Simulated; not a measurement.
# CH₄OS₂W: single points with varied inputs, part 2 of 2

Gaussian basis; the settings change from run to run. The steps go on from the part before.

**7. wB97X-V/def2-TZVP**

This run has charge +1, multiplicity 2, atoms shaken by 0.03 Å.

in.yaml

```yaml
crystal:
  periodic: [false, false, false]
  atoms:
    - {symbol: C, position_ang: [-1.365448, -0.045924, 0.007979]}
    - {symbol: W, position_ang: [0.674986, 0.239167, -0.259922]}
    - {symbol: O, position_ang: [1.613747, -0.489111, 1.248243]}
    - {symbol: S, position_ang: [1.100932, -0.684410, -2.132083]}
    - {symbol: S, position_ang: [0.947160, 2.381365, -0.365294]}
    - {symbol: H, position_ang: [-1.662596, 0.408285, 1.022439]}
    - {symbol: H, position_ang: [-1.562422, -1.086444, 0.108835]}
    - {symbol: H, position_ang: [-1.956054, 0.459705, -0.751281]}
    - {symbol: H, position_ang: [2.099124, -1.234595, 1.086894]}
basis:
  gaussian: {orbitals: def2-TZVP}
total_charge: 1
magnetization: {spin_polarized: true, initial_magnetization: 1}
hamiltonian: {xc: {name: wB97X-V}}
output: {forces: true}
```

Started as:

```bash
> dft run in.yaml --threads 4 --pin off --events-out ev --progress --plain --max-ram 10444MiB
```

Output (excerpt; [...] marks lines left out):

```text
Functional definition: wB97X-V
  name "wB97X-V"
  cite "Mardirossian & Head-Gordon, Phys. Chem. Chem. Phys. 16, 9904 (2014) doi:10.1039/C3CP54374A"
  cite "Becke, J. Chem. Phys. 107, 8554 (1997) doi:10.1063/1.475007"
  cite "Vydrov & Van Voorhis, J. Chem. Phys. 133, 244103 (2010) doi:10.1063/1.3521275"
[...]
      + integral(e_c_pw_opposite_spin*poly(b97_u_opposite, cos0, cos1)) + vv10(b, c)
1429 factors; their error is unknown
312 factors; integrals over basis functions are off by at most 9.0e-6 eV
[...]
mean field -26636.95147170 eV, -978.8899114109 hartree, gradient 4.0e-5 eV, S^2 0.826943; 6 other end points of the search recorded, 0 dependent functions left out
[...]
reference -26636.95146981 eV, -978.8899113412 hartree; 32, 31 occupied and 168, 169 virtual orbitals, 1429 factors
Total energy: -26636.95146981 eV, -978.8899113412 hartree
Atom 0 at    -1.365448    -0.045924     0.007979 Å, force     0.280083     1.731900     1.666295 eV/Å
Atom 1 at     0.674986     0.239167    -0.259922 Å, force     0.626428    -1.160414     1.937868 eV/Å
Atom 2 at     1.613747    -0.489111     1.248243 Å, force    -3.476967     3.984006    -1.674246 eV/Å
Atom 3 at     1.100932    -0.684410    -2.132083 Å, force    -0.021445     0.738755     0.514655 eV/Å
Atom 4 at     0.947160     2.381365    -0.365294 Å, force     0.096638    -0.087887    -0.508048 eV/Å
Atom 5 at    -1.662596     0.408285     1.022439 Å, force     0.551123    -0.367976    -1.183646 eV/Å
Atom 6 at    -1.562422    -1.086444     0.108835 Å, force    -0.339178    -1.201348    -0.261298 eV/Å
Atom 7 at    -1.956054     0.459705    -0.751281 Å, force    -0.179486    -0.169522    -0.268120 eV/Å
Atom 8 at     2.099124    -1.234595     1.086894 Å, force     2.462804    -3.467515    -0.223461 eV/Å
Dipole moment:    -0.142741    -0.168495    -0.067868 e Å
```

Wall time 55 s (4 threads of Arm Neoverse V2, shared host); peak memory 1.4 GiB.

Largest force 5.547 eV/Å, ⟨S²⟩ 0.827.

**8. r2SCANh/ANO-RCC-VTZP**

This run has finite nuclei, D3(BJ) with three-body dispersion.

in.yaml

```yaml
crystal:
  periodic: [false, false, false]
  atoms:
    - {symbol: C, position_ang: [-1.349655, -0.034525, 0.053348]}
    - {symbol: W, position_ang: [0.700602, 0.285244, -0.254450]}
    - {symbol: O, position_ang: [1.617024, -0.474083, 1.183533]}
    - {symbol: S, position_ang: [1.118571, -0.613908, -2.128836]}
    - {symbol: S, position_ang: [0.912431, 2.396505, -0.336648]}
    - {symbol: H, position_ang: [-1.638198, 0.420171, 1.006112]}
    - {symbol: H, position_ang: [-1.549924, -1.109931, 0.079858]}
    - {symbol: H, position_ang: [-1.942829, 0.415347, -0.745071]}
    - {symbol: H, position_ang: [2.131968, -1.284810, 1.142145]}
basis:
  gaussian: {orbitals: ANO-RCC-VTZP, nuclear_model: gaussian}
hamiltonian: {xc: {name: r2SCANh}, dispersion: d3bjatm}
```

The command is unchanged.

Output (excerpt; [...] marks lines left out):

```text
Functional definition: r2SCANh
  name "r2SCANh"
  cite "Bursch, Neugebauer, Ehlert & Grimme, J. Chem. Phys. 156, 134105 (2022) doi:10.1063/5.0086040"
  cite "Furness, Kaplan, Ning, Perdew & Sun, J. Phys. Chem. Lett. 11, 8208 (2020) doi:10.1021/acs.jpclett.0c02405"
  cite "Furness, Kaplan, Ning, Perdew & Sun, J. Phys. Chem. Lett. 11, 9248 (2020) doi:10.1021/acs.jpclett.0c03077"
  parent r2scan
[...]
2479 factors; their error is unknown
[...]
mean field -464162.93887046 eV, -17057.6733825494 hartree, gradient 4.4e-5 eV, S^2 0.000000; 0 other end points of the search recorded, 0 dependent functions left out
reference -464162.93889267 eV, -17057.6733833658 hartree; 62, 62 occupied and 226, 226 virtual orbitals, 2479 factors
Total energy: -464163.02971362 eV, -17057.6767209740 hartree
Relativity: scalar
```

Wall time 28 s (4 threads of Arm Neoverse V2, shared host); peak memory 1.6 GiB.

**9. PBEsol/def2-mTZVPP**

This run has density fitting with def2-universal-jkfit, D4 dispersion.

in.yaml, as its differences from that of step 8:

```diff
@@ -13,3 +13,4 @@
 basis:
-  gaussian: {orbitals: ANO-RCC-VTZP, nuclear_model: gaussian}
-hamiltonian: {xc: {name: r2SCANh}, dispersion: d3bjatm}
+  gaussian: {orbitals: def2-mTZVPP, fitting: {mean_field: def2-universal-jkfit}}
+hamiltonian: {xc: {name: PBEsol}, dispersion: d4}
+output: {forces: true}
```

Launched as before.

Output (excerpt; [...] marks lines left out):

```text
Functional definition: PBEsol
  name "PBEsol"
  cite "Perdew et al., Phys. Rev. Lett. 100, 136406 (2008) doi:10.1103/PhysRevLett.100.136406"
  cite "Perdew, Burke & Ernzerhof, Phys. Rev. Lett. 77, 3865 (1996) doi:10.1103/PhysRevLett.77.3865"
  parent pbesol
[...]
707 factors; integrals over basis functions are off by at most 8.8e-1 eV
[...]
mean field -26591.06183500 eV, -977.2034983670 hartree, gradient 7.0e-5 eV, S^2 0.000000; 0 other end points of the search recorded, 0 dependent functions left out
[...]
reference -26591.06187243 eV, -977.2034997427 hartree; 32, 32 occupied and 121, 121 virtual orbitals, 707 factors
Total energy: -26591.16301083 eV, -977.2072165102 hartree
Atom 0 at    -1.349655    -0.034525     0.053348 Å, force     0.333196     0.042565    -0.042181 eV/Å
Atom 1 at     0.700602     0.285244    -0.254450 Å, force    -0.421974    -0.311029     0.295024 eV/Å
Atom 2 at     1.617024    -0.474083     1.183533 Å, force    -0.093140     0.429953     0.489266 eV/Å
Atom 3 at     1.118571    -0.613908    -2.128836 Å, force     0.142548    -0.298566    -0.679035 eV/Å
Atom 4 at     0.912431     2.396505    -0.336648 Å, force     0.082330     0.770471    -0.029989 eV/Å
Atom 5 at    -1.638198     0.420171     1.006112 Å, force    -0.104610     0.160657     0.307449 eV/Å
Atom 6 at    -1.549924    -1.109931     0.079858 Å, force    -0.071992    -0.352235    -0.002949 eV/Å
Atom 7 at    -1.942829     0.415347    -0.745071 Å, force    -0.221614     0.152201    -0.268615 eV/Å
Atom 8 at     2.131968    -1.284810     1.142145 Å, force     0.355256    -0.594017    -0.068970 eV/Å
Dipole moment:    -0.091163    -0.504902     0.355060 e Å
```

It took 1.6 s on 4 threads of Arm Neoverse V2, shared host.

Largest force 0.775 eV/Å, dipole 3.00 D.

**10. PBE/def2-TZVPD**

Options: charge -1, multiplicity 2, D4 dispersion, the search for lower states set to light.

in.yaml, as its differences from that of step 9:

```diff
@@ -13,4 +13,7 @@
 basis:
-  gaussian: {orbitals: def2-mTZVPP, fitting: {mean_field: def2-universal-jkfit}}
-hamiltonian: {xc: {name: PBEsol}, dispersion: d4}
+  gaussian: {orbitals: def2-TZVPD}
+total_charge: -1
+magnetization: {spin_polarized: true, initial_magnetization: 1}
+hamiltonian: {xc: {name: PBE}, dispersion: d4}
+scf: {lower_state_search: light}
 output: {forces: true}
```

Same command.

Output (excerpt; [...] marks lines left out):

```text
Functional definition: PBE
  name "PBE"
  cite "Perdew, Burke & Ernzerhof, Phys. Rev. Lett. 77, 3865 (1996) doi:10.1103/PhysRevLett.77.3865"
  parent pbe
[...]
1494 factors; their error is unknown
[...]
mean field -26641.69012585 eV, -979.0640537388 hartree, gradient 6.9e-6 eV, S^2 0.753540; 8 other end points of the search recorded, 0 dependent functions left out
[...]
reference -26641.69019409 eV, -979.0640562467 hartree; 33, 32 occupied and 215, 216 virtual orbitals, 1494 factors
Total energy: -26642.00976685 eV, -979.0758003291 hartree
Atom 0 at    -1.349655    -0.034525     0.053348 Å, force    -0.172665    -0.196952     0.008635 eV/Å
Atom 1 at     0.700602     0.285244    -0.254450 Å, force    -0.902379    -0.477143    -0.420845 eV/Å
Atom 2 at     1.617024    -0.474083     1.183533 Å, force     0.584814    -0.342362     2.221897 eV/Å
Atom 3 at     1.118571    -0.613908    -2.128836 Å, force     0.318841    -1.002060    -1.783208 eV/Å
Atom 4 at     0.912431     2.396505    -0.336648 Å, force     0.348078     2.398794     0.154273 eV/Å
Atom 5 at    -1.638198     0.420171     1.006112 Å, force    -0.097973     0.097039     0.231356 eV/Å
Atom 6 at    -1.549924    -1.109931     0.079858 Å, force    -0.262246    -0.290087     0.081522 eV/Å
Atom 7 at    -1.942829     0.415347    -0.745071 Å, force    -0.280201     0.169282    -0.211247 eV/Å
Atom 8 at     2.131968    -1.284810     1.142145 Å, force     0.463730    -0.356512    -0.282383 eV/Å
Dipole moment:    -0.097246    -0.657626     0.532064 e Å
```

Run time: 33 s. Hardware: 4 threads of Arm Neoverse V2, shared host; peak memory 1 GiB.

Largest force 2.429 eV/Å, ⟨S²⟩ 0.754.

**11. The runs in one table**

| level | charge | multiplicity | geometry | functions | energy (eV) | time |
| --- | --- | --- | --- | --- | --- | --- |
| PBE-QIDH/def2-SVP | 1 | 2 | shaken | 116 | -26608.204 | 8 s |
| RPBE/ANO-RCC-VTZP | 0 | 1 | scaled | 288 | -464241.770 | 13 s |
| RPBE/def2-mTZVP | 0 | 1 | shaken | 135 | -26650.694 | 6 s |
| B2GP-PLYP/def2-mTZVPP | 1 | 2 | relaxed | 153 | -26622.893 | 10 s |
| wB97X/def2-TZVP | 0 | 1 | relaxed | 200 | -26651.064 | 12 s |
| wB97X-V/def2-TZVP | 1 | 2 | shaken | 200 | -26636.951 | 55 s |
| r2SCANh/ANO-RCC-VTZP | 0 | 1 | relaxed | 288 | -464163.030 | 28 s |
| PBEsol/def2-mTZVPP | 0 | 1 | relaxed | 153 | -26591.163 | 1.6 s |
| PBE/def2-TZVPD | -1 | 2 | relaxed | 248 | -26642.010 | 33 s |

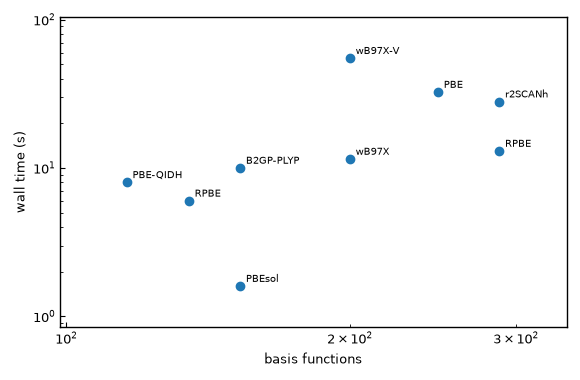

Wall time against the number of basis functions (shared host).

**12. Outcome**

The summary covers parts 1 to 2.

| quantity | value |
| --- | --- |
| runs | 9 |
| quickest | PBEsol/def2-mTZVPP, 1.6 s |
| slowest | wB97X-V/def2-TZVP, 55 s |
| spread of total energies, same state and geometry | 437571.9 eV |

**Reading.** Run time spans a factor of 34, from PBEsol/def2-mTZVPP to wB97X-V/def2-TZVP. The jobs differ in tasks and options as well as level. The totals spread over 437572 eV; they can't be compared across methods or bases. Some of these runs are scalar-relativistic and others not, which shifts the totals of all-electron atoms past neon by eV; core potentials, where a basis has them, take the core out of the total altogether. At the PBE0-D4/def2-TZVP geometry and in the same state, runs without warnings or point charges leave forces up to 0.78 eV/Å (PBEsol/def2-mTZVPP), against 8.9 eV/Å where the atoms were moved.
